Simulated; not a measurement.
## Geometry relaxation of H2O2

System: H2O2.
Method: RKS PBE0-D4/def2-TZVP.

Figures and captions count atoms from 1; the log counts them from 0 in places.

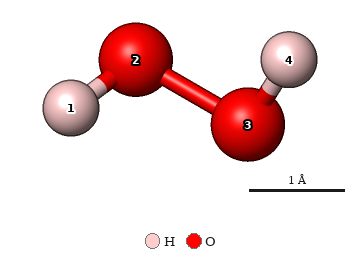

**Figure 1.** The starting structure (ball-and-stick view, seen at a tilt; atoms are numbered from 1 in the order of the input).

### Input
```yaml
crystal:
  periodic: [false, false, false]
  atoms:
    - {symbol: H, position_ang: [0.438404, 0.762553, 1.353649]}
    - {symbol: O, position_ang: [-0.162960, 1.500461, 1.568370]}
    - {symbol: O, position_ang: [-0.208243, 2.177796, 0.314403]}
    - {symbol: H, position_ang: [0.234641, 3.006027, 0.534182]}
basis:
  gaussian: {orbitals: def2-TZVP}
hamiltonian: {xc: pbe0, dispersion: d4}
relax: {f_tol: 0.005, max_steps: 200}
```

Run on 8 threads of Intel Xeon, 31 GiB of memory available, shared host.

Run as:
```bash
dft run in.yaml --threads 8 --pin off --events-out ev --progress --plain --max-ram 19148MiB
```

### The program's output
```
Functional definition: PBE0
  name "PBE0"
  cite "Adamo & Barone, J. Chem. Phys. 110, 6158 (1999) doi:10.1063/1.478522"
  cite "Perdew, Burke & Ernzerhof, Phys. Rev. Lett. 77, 3865 (1996) doi:10.1103/PhysRevLett.77.3865"
  parent pbe
  parameter a = 0.25
  parameter kappa = 0.804
  parameter beta = 0.06672455060314922
  exchange = (1 - a)*pbe_x(kappa = kappa, mu = beta*pi^2/3) + a*exact_x
  correlation = pbe_c(beta = beta)
390 factors; their error is unknown
mean field evaluation 1: about -4119.0698 eV, gradient 3.7e1 eV
mean field evaluation 2: about -4118.2237 eV, gradient 4.4e1 eV
mean field evaluation 4: about -4121.2874 eV, gradient 3.1e-1 eV
mean field evaluation 8: about -4121.2924 eV, gradient 3.7e-1 eV
mean field -4121.29255038 eV, -151.4547077139 hartree, gradient 3.4e-5 eV, S^2 0.000000; 0 other end points of the search recorded, 0 dependent functions left out
the calculation of the forces begins
reference -4121.29256601 eV, -151.4547082883 hartree; 9, 9 occupied and 65, 65 virtual orbitals, 390 factors
relax step   1: F+E_penalty+E_count = -4121.30727805 eV  Δ(F+E_penalty+E_count) = +0.000e0 eV  max|allowed force component| = 4.131e-1 eV/Å  Δτ_max = 0.0000 Å  (23 SCF iters, accepted)
these checks for a lower state are left out or cut short: starts, cluster_reference, orbital_swaps, neighbouring_geometries, increment
390 factors; their error is unknown
mean field evaluation 16: about -4121.2897 eV, gradient 6.9e-1 eV
mean field -4121.29546573 eV, -151.4548148510 hartree, gradient 1.7e-5 eV, S^2 0.000000; 0 other end points of the search recorded, 0 dependent functions left out
the calculation of the forces begins
reference -4121.29548128 eV, -151.4548154227 hartree; 9, 9 occupied and 65, 65 virtual orbitals, 390 factors
relax step   2: F+E_penalty+E_count = -4121.31018612 eV  Δ(F+E_penalty+E_count) = -2.908e-3 eV  max|allowed force component| = 1.036e-1 eV/Å  Δτ_max = 0.0046 Å  (29 SCF iters, accepted)
these checks for a lower state are left out or cut short: starts, cluster_reference, orbital_swaps, neighbouring_geometries, increment
390 factors; their error is unknown
mean field -4121.29567857 eV, -151.4548226729 hartree, gradient 1.7e-5 eV, S^2 0.000000; 0 other end points of the search recorded, 0 dependent functions left out
the calculation of the forces begins
reference -4121.29569410 eV, -151.4548232436 hartree; 9, 9 occupied and 65, 65 virtual orbitals, 390 factors
relax step   3: F+E_penalty+E_count = -4121.31039651 eV  Δ(F+E_penalty+E_count) = -2.104e-4 eV  max|allowed force component| = 6.726e-3 eV/Å  Δτ_max = 0.0016 Å  (30 SCF iters, accepted)
these checks for a lower state are left out or cut short: starts, cluster_reference, orbital_swaps, neighbouring_geometries, increment
390 factors; their error is unknown
mean field evaluation 32: about -4121.2956 eV, gradient 3.7e-1 eV
mean field -4121.29567985 eV, -151.4548227201 hartree, gradient 1.8e-5 eV, S^2 0.000000; 0 other end points of the search recorded, 0 dependent functions left out
the calculation of the forces begins
reference -4121.29569538 eV, -151.4548232908 hartree; 9, 9 occupied and 65, 65 virtual orbitals, 390 factors
relax step   4: F+E_penalty+E_count = -4121.31039780 eV  Δ(F+E_penalty+E_count) = -1.281e-6 eV  max|allowed force component| = 2.413e-3 eV/Å  Δτ_max = 0.0002 Å  (29 SCF iters, accepted)
```

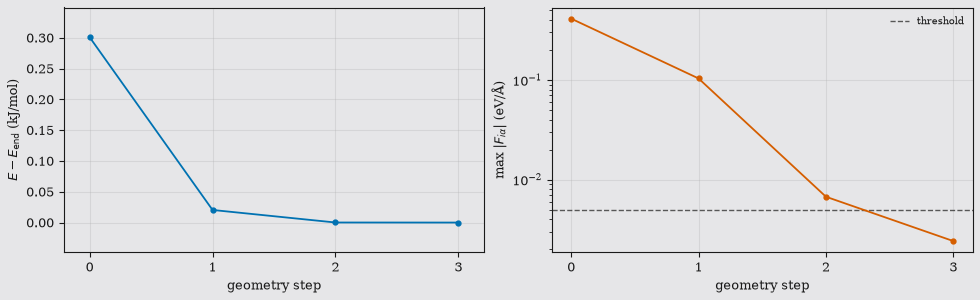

**Figure 2.** Progress of the relaxation, step by step (the first geometry is step 0 here and step 1 in the log). Over 3 geometry steps the energy falls by 0.30 kJ/mol. The largest force component goes from 0.41 to 0.0024 eV/Å. The atom that moves furthest after the best rigid fit is O2 (0.006 Å). By element the largest moves are O 0.006 Å, H 0.006 Å. Among the contacts that change: H1–O2 0.976 → 0.965 Å. (Atoms are counted from 1 in the order of the input.)

```
390 factors; their error is unknown
mean field -4121.29567985 eV, -151.4548227201 hartree, gradient 1.8e-5 eV, S^2 0.000000; 1 other end points of the search recorded, 0 dependent functions left out
the calculation of the forces begins
reference -4121.29569538 eV, -151.4548232908 hartree; 9, 9 occupied and 65, 65 virtual orbitals, 390 factors
Total energy: -4121.31041332 eV, -151.4553641651 hartree
Atom 0 at     0.434219     0.765624     1.355603 Å, force     0.000006    -0.000729     0.000082 eV/Å
Atom 1 at    -0.158051     1.497665     1.566000 Å, force    -0.000015     0.001724    -0.002365 eV/Å
Atom 2 at    -0.208130     2.177459     0.313782 Å, force     0.000509    -0.000927     0.002413 eV/Å
Atom 3 at     0.233803     3.006089     0.535219 Å, force    -0.000499    -0.000069    -0.000130 eV/Å
Dipole moment:     0.386193     0.036065     0.004126 e Å
```

### Trajectory as extended XYZ (Å, eV, eV/Å), 4 frames, from step=1 to step=4
```
4
Properties=species:S:1:pos:R:3:forces:R:3 step=1 energy=-4121.30728
H     0.4384    0.7626    1.3536   -0.3342   0.3880   0.1588
O    -0.1630    1.5005    1.5684    0.3546  -0.4131  -0.1576
O    -0.2082    2.1778    0.3144   -0.0265   0.0124  -0.0083
H     0.2346    3.0060    0.5342    0.0061   0.0128   0.0071
4
Properties=species:S:1:pos:R:3:forces:R:3 step=2 energy=-4121.31019
H     0.4356    0.7648    1.3554   -0.0879   0.1036   0.0374
O    -0.1596    1.4980    1.5666    0.0921  -0.0964  -0.0521
O    -0.2085    2.1779    0.3139   -0.0057  -0.0090   0.0087
H     0.2343    3.0062    0.5347    0.0015   0.0018   0.0060
4
Properties=species:S:1:pos:R:3:forces:R:3 step=3 energy=-4121.31040
H     0.4344    0.7658    1.3556    0.0016  -0.0030  -0.0009
O    -0.1582    1.4975    1.5660   -0.0018   0.0067  -0.0054
O    -0.2083    2.1776    0.3138    0.0012  -0.0029   0.0061
H     0.2340    3.0060    0.5352   -0.0011  -0.0008   0.0002
4
Properties=species:S:1:pos:R:3:forces:R:3 step=4 energy=-4121.31040
H     0.4342    0.7656    1.3556    0.0000  -0.0007   0.0001
O    -0.1581    1.4977    1.5660    0.0000   0.0017  -0.0024
O    -0.2081    2.1775    0.3138    0.0005  -0.0009   0.0024
H     0.2338    3.0061    0.5352   -0.0005  -0.0001  -0.0001
```

### Key numbers

- outcome: converged
- total energy: −4121.3104 eV
- mean-field energy: −4121.2957 eV
- dispersion energy: −0.0147 eV
- SCF solution under orbital rotations: stable
- largest force (length of the vector) at the end: 0.003 eV/Å
- dipole moment: 1.86 D
- wall time: 0.65 s (CPU time 3.1 s)
- peak memory: 0.54 GiB
